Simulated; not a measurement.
# Relaxation around a Li vacancy in Li₃VO₄

A Li vacancy in Li₃VO₄, a crystal with space group Pmn2₁: charge state +1, in a supercell of 63 atoms whose total spin moment was set to 2 μB. The atoms were relaxed with PBEsol.

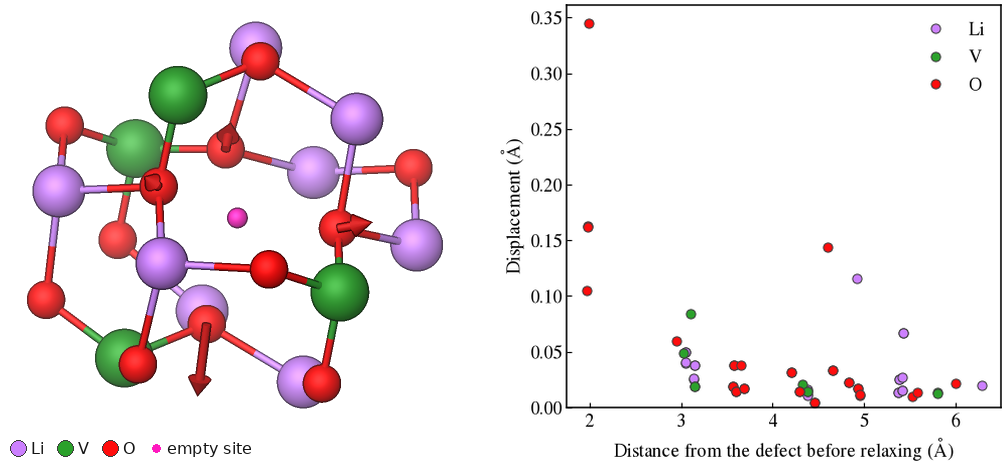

Left: the surroundings of the defect before relaxing, with arrows 4 times as long as the displacements. Right: how far each atom moves.

The nearest neighbours of the empty site are four O. Their distance from it grows from 1.98 to 2.17 Å on average. They don't all do so alike: afterwards they lie between 2.07 and 2.33 Å away. The largest displacement is 0.34 Å; beyond 4.8 Å, half the shortest distance between a defect and its periodic image, no atom moves by more than 0.12 Å.

The run (relaxation of atoms, PBEsol, spin-polarised, Li23V8O32, 63 atoms, charge +1, k-mesh 1×1×1, cutoff 420 eV) took 3.2 min on 4 threads of Arm Neoverse V1, shared host.
